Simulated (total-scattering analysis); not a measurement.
# Coordination and bond angles in disordered Ge

600 atoms of disordered Ge at 1400 K were simulated by classical molecular dynamics, Tersoff potential (Tersoff, Phys. Rev. B 39, 5566 (1989)). The density is 5.37 g/cm³. All curves are averages over 8.0 ps. How it was made: 600 atoms placed at random at 5.4 g/cm³, melted at 3200 K for 8 ps, cooled at 100 K/ps.

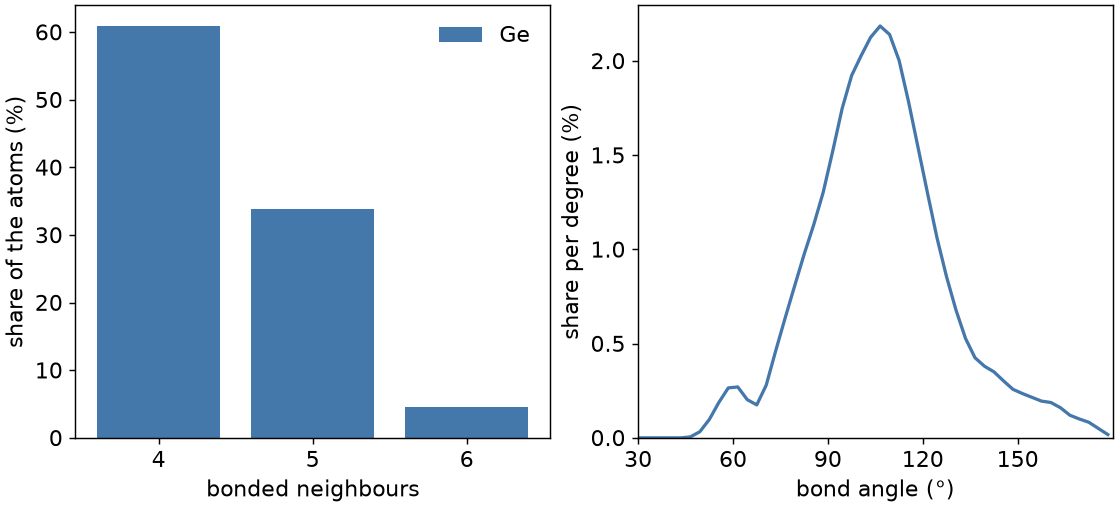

Two atoms count as bonded up to 3.00 Å for Ge–Ge, the first minimum of their pair function. 61 % of the Ge atoms have four neighbours (4.43 on average). The angle between two bonds at an atom is most often about 107°, near the 109.5° of a regular tetrahedron. Of the rings in the network, those of five are the most common (47 %).

Run time: 88 s on 1 thread of Arm Neoverse V2, shared host (LAMMPS, dynamics of 77101 steps in all, Ge, 600 atoms).
